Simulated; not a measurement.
# NaB+ (doublet): one geometry, many settings at distance B1–Na2 = 2.860 Å

Aim: run NaB+ (doublet) at one geometry under a spread of methods and options, and see what each costs and gives.

Program: an electronic-structure code, Gaussian basis. Level of theory: the settings change from run to run. These are calculated values, not measurements.

47 further runs of the same task are left out: 16 for a known fault of the program, 28 that didn't finish, 3 set aside as unsound or not needed.

### 1 The system

The geometry derives from a PBE0/def2-TZVP stationary point (not a proven minimum). One bond is set to the value named and the two fragments are kept rigid.

2 atoms, charge 1, spin multiplicity 2.

Atoms are counted from 1 here; the program's logs count them from 0.

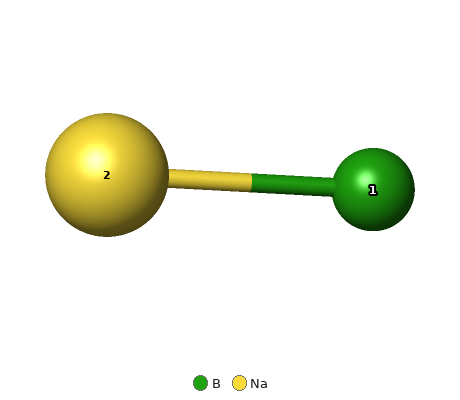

The structure; boron green, sodium yellow; atoms are numbered from 1 in the order of the file.

### 2 CASSCF(3,5)/def2-mTZVP

in.yaml

```yaml
crystal:
  periodic: [false, false, false]
  atoms:
    - {symbol: B, position_ang: [0.000000, 0.000000, 0.000000]}
    - {symbol: Na, position_ang: [0.000000, 0.000000, 2.860400]}
basis:
  gaussian: {orbitals: def2-mTZVP}
total_charge: 1
magnetization: {spin_polarized: false, initial_magnetization: 1}
correlation: {active_space: {window: {electrons: 3, orbitals: 5}}}
accuracy: high
```

Started as:

```console
> dft run in.yaml --threads 1 --pin off --events-out ev --progress --plain --max-ram 2393MiB
```

What it wrote:

```text
Functional definition: HF
  name "HF"
  cite "Fock, Z. Phys. 61, 126 (1930) doi:10.1007/BF01340294"
  parent pbe
  exchange = exact_x
  correlation = 0
581 factors; integrals over basis functions are off by at most 4.1e-9 eV
mean field evaluation 1: about -5066.9606 eV, gradient 5.3e0 eV
mean field evaluation 2: about -5066.9608 eV, gradient 5.3e0 eV
mean field evaluation 4: about -5067.1928 eV, gradient 7.2e-1 eV
mean field evaluation 8: about -5067.2076 eV, gradient 3.6e-2 eV
mean field evaluation 16: about -5064.7531 eV, gradient 9.3e0 eV
mean field evaluation 32: about -5066.9606 eV, gradient 7.5e-1 eV
mean field evaluation 64: about -5066.6967 eV, gradient 1.4e-5 eV
mean field -5067.20767521 eV, -186.2164473874 hartree, gradient 4.0e-8 eV, S^2 0.750000; 7 other end points of the search recorded, 0 dependent functions left out
reference -5067.20767521 eV, -186.2164473874 hartree; 8, 7 occupied and 25, 26 virtual orbitals, 581 factors
state -5068.24443035 eV, -186.2545474361 hartree
Total energy: -5068.24443035 eV, -186.2545474361 hartree
```

It took 1.3 s on 1 thread of Arm Neoverse V1, shared host.

From the report: 50 determinants; active occupations 1.90, 1.00, 0.05, 0.05, 0.00.

### 3 BCCD(T) on ROHF/6-31++G**

in.yaml

```yaml
crystal:
  periodic: [false, false, false]
  atoms:
    - {symbol: B, position_ang: [0.000000, 0.000000, 0.000000]}
    - {symbol: Na, position_ang: [0.000000, 0.000000, 2.860400]}
basis:
  gaussian: {orbitals: "6-31++G**"}
total_charge: 1
magnetization: {spin_polarized: false, initial_magnetization: 1}
hamiltonian: {pseudopotentials: {relativity: scalar}}
correlation: {method: bccd_t, electrons: valence}
scf: {omitted_lower_state_checks: [cluster_reference]}
```

Launched as before.

What it wrote (excerpt; [...] marks lines left out):

```text
Functional definition: HF
  name "HF"
  cite "Fock, Z. Phys. 61, 126 (1930) doi:10.1007/BF01340294"
  parent pbe
[...]
354 factors; integrals over basis functions are off by at most 4.1e-4 eV
[...]
mean field -5072.27572667 eV, -186.4026948432 hartree, gradient 1.4e-6 eV, S^2 0.750000; 7 other end points of the search recorded, 0 dependent functions left out
2 core orbitals not correlated: weight in the atoms' cores, before any rotation towards them, 1.000 or more for the frozen orbitals, at most 0.000 for the correlated occupied ones
reference -5072.27572667 eV, -186.4026948432 hartree; 6, 5 occupied and 34, 35 virtual orbitals, 354 factors
second order -1.07068531 eV of doubles, -0.05442655 eV of singles
cycle   1  -1.43903669 eV  change   -3.1e-1 eV  update   5.9e-2
[...]
cycle  10  -1.66584392 eV  change   -6.7e-6 eV  update   8.0e-6
perturbative correction -0.02536106 eV, -0.0009320018 hartree
Total energy: -5073.96693165 eV, -186.4648454799 hartree
Relativity: scalar
Checks for a lower state left out: cluster_reference
```

Run time: 1.2 s. Hardware: 1 thread of Arm Neoverse V1, shared host.

From the report: correlation -1.6912 eV; largest double amplitude 0.08.

### 4 CCSD(T) on UHF/cc-pVTZ-DK

in.yaml

```yaml
crystal:
  periodic: [false, false, false]
  atoms:
    - {symbol: B, position_ang: [0.000000, 0.000000, 0.000000]}
    - {symbol: Na, position_ang: [0.000000, 0.000000, 2.860400]}
basis:
  gaussian: {orbitals: cc-pVTZ-DK}
total_charge: 1
magnetization: {spin_polarized: true, initial_magnetization: 1}
correlation: {method: ccsd_t, electrons: outside_noble_gas}
```

Launched as before.

What it wrote (excerpt; [...] marks lines left out):

```text
Functional definition: HF
  name "HF"
  cite "Fock, Z. Phys. 61, 126 (1930) doi:10.1007/BF01340294"
  parent pbe
[...]
381 factors; integrals over basis functions are off by at most 9.1e-4 eV
[...]
mean field -5073.38511375 eV, -186.4434640662 hartree, gradient 9.1e-6 eV, S^2 0.760780; 9 other end points of the search recorded, 0 dependent functions left out
determinant -5073.38511375 eV, -186.4434640662 hartree, with singles and doubles -5075.15961571 eV, -186.5086758106 hartree
determinant -5072.88737144 eV, -186.4251723737 hartree, with singles and doubles -5074.65930561 eV, -186.4902897534 hartree
determinant -5073.38511375 eV, -186.4434640662 hartree, with singles and doubles -5075.10478478 eV, -186.5066608109 hartree
determinant -5072.88737144 eV, -186.4251723737 hartree, with singles and doubles -5074.62470088 eV, -186.4890180531 hartree
6 core orbitals not correlated: weight in the atoms' cores, before any rotation towards them, 1.000 or more for the frozen orbitals, at most 0.000 for the correlated occupied ones
reference -5073.38511375 eV, -186.4434640662 hartree; 2, 1 occupied and 56, 57 virtual orbitals, 381 factors
second order -1.17377574 eV of doubles, -0.00000000 eV of singles
cycle   1  -1.71966972 eV  change    1.3e-6 eV  update   2.8e-6
perturbative correction -0.03456903 eV, -0.0012703886 hartree
Total energy: -5075.13935250 eV, -186.5079311514 hartree
Relativity: scalar
```

It took 3.2 s on 1 thread of Arm Neoverse V1, shared host.

From the report: ⟨S²⟩ of the determinant 0.761 (pure doublet: 0.75); correlation -1.7542 eV; T1 0.018; largest double amplitude 0.09.

### 5 CCSDT on ROHF/def2-SVP

in.yaml

```yaml
crystal:
  periodic: [false, false, false]
  atoms:
    - {symbol: B, position_ang: [0.000000, 0.000000, 0.000000]}
    - {symbol: Na, position_ang: [0.000000, 0.000000, 2.860400]}
basis:
  gaussian: {orbitals: def2-SVP}
total_charge: 1
magnetization: {spin_polarized: false, initial_magnetization: 1}
correlation: {method: ccsdt, electrons: all}
scf: {lower_state_search: off}
```

Same command.

What it wrote (excerpt; [...] marks lines left out):

```text
Functional definition: HF
  name "HF"
  cite "Fock, Z. Phys. 61, 126 (1930) doi:10.1007/BF01340294"
  parent pbe
[...]
442 factors; integrals over basis functions are off by at most 1.9e-7 eV
[...]
mean field -5064.84178887 eV, -186.1295026678 hartree, gradient 4.7e-6 eV, S^2 0.750000; 0 other end points of the search recorded, 0 dependent functions left out
reference -5064.84178887 eV, -186.1295026678 hartree; 8, 7 occupied and 21, 22 virtual orbitals, 442 factors
second order -1.03365110 eV of doubles, -0.05074911 eV of singles
cycle   1  -1.40393488 eV  change   -3.2e-1 eV  update   6.1e-2
[...]
cycle  13  -1.67802943 eV  change    1.4e-7 eV  update   8.0e-7
Total energy: -5066.51981829 eV, -186.1911691118 hartree
Checks for a lower state left out: stability, starts, cluster_reference, orbital_swaps, neighbouring_geometries, increment
```

It took 4.6 s on 1 thread of Arm Neoverse V1, shared host.

From the report: correlation -1.6780 eV; T1 0.013; largest double amplitude 0.11.

### 6 HF/def2-SVPD

in.yaml

```yaml
crystal:
  periodic: [false, false, false]
  atoms:
    - {symbol: B, position_ang: [0.000000, 0.000000, 0.000000]}
    - {symbol: Na, position_ang: [0.000000, 0.000000, 2.860400]}
basis:
  gaussian: {orbitals: def2-SVPD}
total_charge: 1
magnetization: {spin_polarized: true, initial_magnetization: 1}
hamiltonian: {xc: hf}
accuracy: high
scf: {lower_state_search: full}
output: {orbitals: {seedname: orbitals}}
```

The command is unchanged.

What it wrote:

```text
Functional definition: HF
  name "HF"
  cite "Fock, Z. Phys. 61, 126 (1930) doi:10.1007/BF01340294"
  parent pbe
  exchange = exact_x
  correlation = 0
676 factors; integrals over basis functions are off by at most 3.5e-9 eV
mean field evaluation 1: about -5064.6766 eV, gradient 4.4e0 eV
mean field evaluation 2: about -5064.6809 eV, gradient 4.4e0 eV
mean field evaluation 4: about -5064.9549 eV, gradient 5.5e-1 eV
mean field evaluation 8: about -5064.9660 eV, gradient 3.2e-3 eV
mean field evaluation 16: about -5063.4341 eV, gradient 1.1e1 eV
mean field evaluation 32: about -5064.6339 eV, gradient 1.9e0 eV
mean field evaluation 64: about -5064.5344 eV, gradient 5.5e-1 eV
mean field evaluation 96: about -5064.4927 eV, gradient 2.7e-1 eV
mean field -5064.96599340 eV, -186.1340671000 hartree, gradient 1.3e-8 eV, S^2 0.758511; 5 other end points of the search recorded, 0 dependent functions left out
reference -5064.96599340 eV, -186.1340671000 hartree; 8, 7 occupied and 30, 31 virtual orbitals, 676 factors
Total energy: -5064.96599340 eV, -186.1340671000 hartree
```

Wall time 0.63 s (1 thread of Arm Neoverse V1, shared host).

From the report: ⟨S²⟩ of the determinant 0.759 (pure doublet: 0.75).

### 7 NEVPT2(3,6)/6-31G

in.yaml

```yaml
crystal:
  periodic: [false, false, false]
  atoms:
    - {symbol: B, position_ang: [0.000000, 0.000000, 0.000000]}
    - {symbol: Na, position_ang: [0.000000, 0.000000, 2.860400]}
basis:
  gaussian: {orbitals: 6-31G}
total_charge: 1
magnetization: {spin_polarized: false, initial_magnetization: 1}
correlation: {method: sc_nevpt2, electrons: outside_noble_gas, active_space: {window: {electrons: 3, orbitals: 6}}}
scf: {lower_state_search: off}
```

Launched as before.

What it wrote (excerpt; [...] marks lines left out):

```text
Functional definition: HF
  name "HF"
  cite "Fock, Z. Phys. 61, 126 (1930) doi:10.1007/BF01340294"
  parent pbe
[...]
258 factors; integrals over basis functions are off by at most 1.3e-4 eV
[...]
mean field -5066.80455189 eV, -186.2016328785 hartree, gradient 2.5e-6 eV, S^2 0.750000; 0 other end points of the search recorded, 0 dependent functions left out
reference -5066.80455189 eV, -186.2016328785 hartree; 8, 7 occupied and 14, 15 virtual orbitals, 258 factors
state -5067.94589583 eV, -186.2435764946 hartree
state -5067.94589583 eV, -186.2435764946 hartree; corrected -5067.98169955 eV, -186.2448922572 hartree
Total energy: -5067.98169955 eV, -186.2448922572 hartree
Checks for a lower state left out: stability, starts, cluster_reference, orbital_swaps, neighbouring_geometries, increment
```

Run time: 0.24 s. Hardware: 1 thread of Arm Neoverse V1, shared host.

From the report: 32 determinants; active occupations 1.89, 0.99, 0.05, 0.05, 0.01, 0.00.

### 8 FCI/pcseg-2

in.yaml

```yaml
crystal:
  periodic: [false, false, false]
  atoms:
    - {symbol: B, position_ang: [0.000000, 0.000000, 0.000000]}
    - {symbol: Na, position_ang: [0.000000, 0.000000, 2.860400]}
basis:
  gaussian: {orbitals: pcseg-2}
total_charge: 1
magnetization: {spin_polarized: false, initial_magnetization: 1}
correlation: {method: fci, electrons: outside_noble_gas}
accuracy: high
output: {forces: true}
```

Same command.

What it wrote (excerpt; [...] marks lines left out):

```text
Functional definition: HF
  name "HF"
  cite "Fock, Z. Phys. 61, 126 (1930) doi:10.1007/BF01340294"
  parent pbe
[...]
700 factors; integrals over basis functions are off by at most 3.3e-9 eV
[...]
mean field -5067.07983530 eV, -186.2117493571 hartree, gradient 6.7e-8 eV, S^2 0.750000; 7 other end points of the search recorded, 0 dependent functions left out
[...]
determinant -5067.07983530 eV, -186.2117493571 hartree, with singles and doubles -5068.87505879 eV, -186.2777226037 hartree
determinant -5066.54174103 eV, -186.1919747576 hartree, with singles and doubles -5068.38602802 eV, -186.2597510543 hartree
determinant -5067.07983530 eV, -186.2117493571 hartree, with singles and doubles -5068.82017902 eV, -186.2757058092 hartree
determinant -5066.54174103 eV, -186.1919747576 hartree, with singles and doubles -5068.32807435 eV, -186.2576212962 hartree
6 core orbitals not correlated: weight in the atoms' cores, before any rotation towards them, 1.000 or more for the frozen orbitals, at most 0.000 for the correlated occupied ones
reference -5067.07983530 eV, -186.2117493571 hartree; 2, 1 occupied and 41, 42 virtual orbitals, 700 factors
state -5068.86478367 eV, -186.2773449998 hartree
[...]
Total energy: -5068.86478367 eV, -186.2773449998 hartree
Atom 0 at     0.000000     0.000000     0.000000 Å, force    -0.000000    -0.000000    -0.046871 eV/Å
Atom 1 at     0.000000     0.000000     2.860400 Å, force     0.000000     0.000000     0.046871 eV/Å
Dipole moment:    -0.000000    -0.000000     0.534526 e Å
```

It took 3.5 s on 1 thread of Arm Neoverse V1, shared host.

From the report: 10,377 determinants, symmetry A1.

### 9 MP2 on UHF/6-31++G**

in.yaml

```yaml
crystal:
  periodic: [false, false, false]
  atoms:
    - {symbol: B, position_ang: [0.000000, 0.000000, 0.000000]}
    - {symbol: Na, position_ang: [0.000000, 0.000000, 2.860400]}
basis:
  gaussian: {orbitals: "6-31++G**"}
total_charge: 1
magnetization: {spin_polarized: true, initial_magnetization: 1}
correlation: {method: mp2, electrons: outside_noble_gas}
accuracy: high
```

The command is unchanged.

What it wrote:

```text
Functional definition: HF
  name "HF"
  cite "Fock, Z. Phys. 61, 126 (1930) doi:10.1007/BF01340294"
  parent pbe
  exchange = exact_x
  correlation = 0
689 factors; integrals over basis functions are off by at most 3.7e-9 eV
mean field evaluation 1: about -5066.6017 eV, gradient 5.4e0 eV
mean field evaluation 2: about -5066.6046 eV, gradient 5.4e0 eV
mean field evaluation 4: about -5066.9266 eV, gradient 6.1e-1 eV
mean field evaluation 8: about -5066.9394 eV, gradient 3.6e-3 eV
mean field evaluation 16: about -5066.4203 eV, gradient 5.6e-2 eV
mean field evaluation 32: about -5066.9329 eV, gradient 5.9e-1 eV
mean field -5066.93943366 eV, -186.2065896922 hartree, gradient 6.8e-8 eV, S^2 0.757579; 9 other end points of the search recorded, 0 dependent functions left out
6 core orbitals not correlated: weight in the atoms' cores, before any rotation towards them, 1.000 or more for the frozen orbitals, at most 0.000 for the correlated occupied ones
reference -5066.93943366 eV, -186.2065896922 hartree; 2, 1 occupied and 34, 35 virtual orbitals, 689 factors
second order -0.99390826 eV of doubles, -0.00000000 eV of singles
Total energy: -5067.93334192 eV, -186.2431151471 hartree
```

It took 0.66 s on 1 thread of Arm Neoverse V1, shared host.

From the report: ⟨S²⟩ of the determinant 0.758 (pure doublet: 0.75).

### 10 CISDT/6-31++G**

in.yaml

```yaml
crystal:
  periodic: [false, false, false]
  atoms:
    - {symbol: B, position_ang: [0.000000, 0.000000, 0.000000]}
    - {symbol: Na, position_ang: [0.000000, 0.000000, 2.860400]}
basis:
  gaussian: {orbitals: "6-31++G**"}
total_charge: 1
magnetization: {spin_polarized: false, initial_magnetization: 1}
correlation: {active_space: {ras: {orbitals: [1, 1, 34], electrons: 3, max_holes: 3, max_particles: 3}, fixed_orbitals: true}}
```

Launched as before.

What it wrote:

```text
Functional definition: HF
  name "HF"
  cite "Fock, Z. Phys. 61, 126 (1930) doi:10.1007/BF01340294"
  parent pbe
  exchange = exact_x
  correlation = 0
354 factors; integrals over basis functions are off by at most 4.1e-4 eV
mean field evaluation 1: about -5066.5929 eV, gradient 5.9e0 eV
mean field evaluation 2: about -5066.5954 eV, gradient 5.8e0 eV
mean field evaluation 4: about -5066.8423 eV, gradient 6.5e-1 eV
mean field evaluation 8: about -5066.8570 eV, gradient 4.5e-2 eV
mean field evaluation 16: about -5066.3189 eV, gradient 7.1e-2 eV
mean field evaluation 32: about -5066.8561 eV, gradient 2.4e-1 eV
mean field -5066.85701339 eV, -186.2035608031 hartree, gradient 1.4e-6 eV, S^2 0.750000; 7 other end points of the search recorded, 0 dependent functions left out
reference -5066.85701339 eV, -186.2035608031 hartree; 8, 7 occupied and 34, 35 virtual orbitals, 354 factors
state -5068.50449300 eV, -186.2641045621 hartree
Total energy: -5068.50449300 eV, -186.2641045621 hartree
```

Wall time 0.87 s (1 thread of Arm Neoverse V1, shared host).

From the report: 6,540 determinants.

### 11 The runs in one table

```tsv
level	correlated	functions	energy (eV)	time
CASSCF(3,5)/def2-mTZVP		33	-5068.2444	1.3 s
BCCD(T) on ROHF/6-31++G** (relativity set)	valence	42	-5073.9669	1.2 s
CCSD(T) on UHF/cc-pVTZ-DK	outside noble gas	64	-5075.1394	3.2 s
CCSDT on ROHF/def2-SVP	all	29	-5066.5198	4.6 s
HF/def2-SVPD		38	-5064.9660	0.63 s
NEVPT2(3,6)/6-31G	outside noble gas	22	-5067.9817	0.24 s
FCI/pcseg-2	outside noble gas	49	-5068.8648	3.5 s
MP2 on UHF/6-31++G**	outside noble gas	42	-5067.9333	0.66 s
CISDT/6-31++G**	outside noble gas	42	-5068.5045	0.87 s
```

### 12 Results

| quantity | value |
| --- | --- |
| runs | 9 |
| quickest | NEVPT2(3,6)/6-31G, 0.24 s |
| slowest | CCSDT on ROHF/def2-SVP, 4.6 s |

Total energies in different bases, with other cores or another treatment of relativity can't be set against each other. CCSDT on ROHF/def2-SVP took 19 times as long as NEVPT2(3,6)/6-31G; the jobs differ in more than the method.
